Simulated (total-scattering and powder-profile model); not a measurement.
# Reading crystallite size from peak widths: ScAl₂

ScAl₂, cubic, space group Fd3̄m (No. 227), a = 7.555 Å (computed by DFT). The lines were simulated for Cu Kα₁ and Kα₂ radiation with everything equal but the crystallites: large ones, ones of 100 nm and 12 nm, and ones with a microstrain of 0.4 %. The left panel shows the shape that the simulation gives one line, without its neighbours; the right one shows the widths of all lines. All widths are those of the Kα₁ line alone; the Kα₂ line beside it widens the peak that is measured.

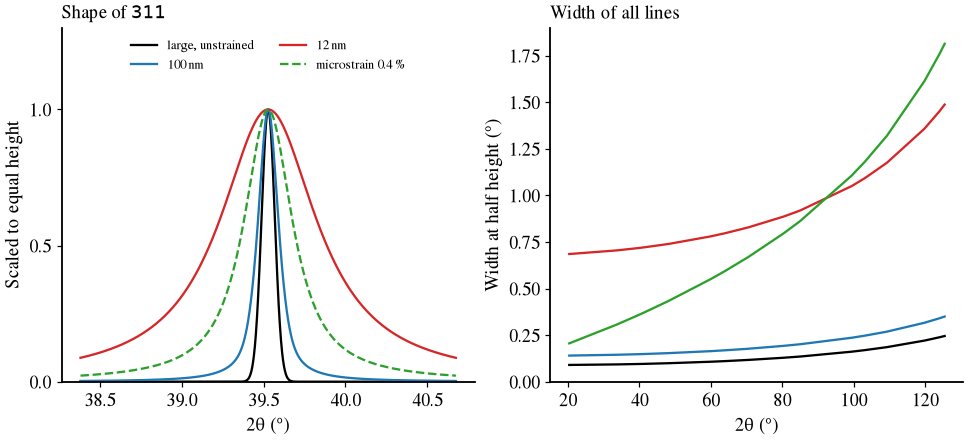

(311) at 39.5° is 0.095° wide for large, unstrained crystallites, which is the instrument's share, and 0.717° for crystallites of 12 nm. Scherrer's formula D = 0.9λ/(β cos θ), with the difference of 0.622° as β, gives 13.6 nm against the 12 nm put in; the two widths don't simply add, since the instrument's part is Gaussian and that of the size Lorentzian. Microstrain, a spread of the lattice constants, broadens lines by 4ε tan θ and so acts most at high angles (0.206° to 1.813° wide over this range at 0.4 %), while the size broadens them by 1/cos θ, nearly evenly at low angles. That difference tells the two apart. The run says nothing on whether this crystal structure is the stable one.
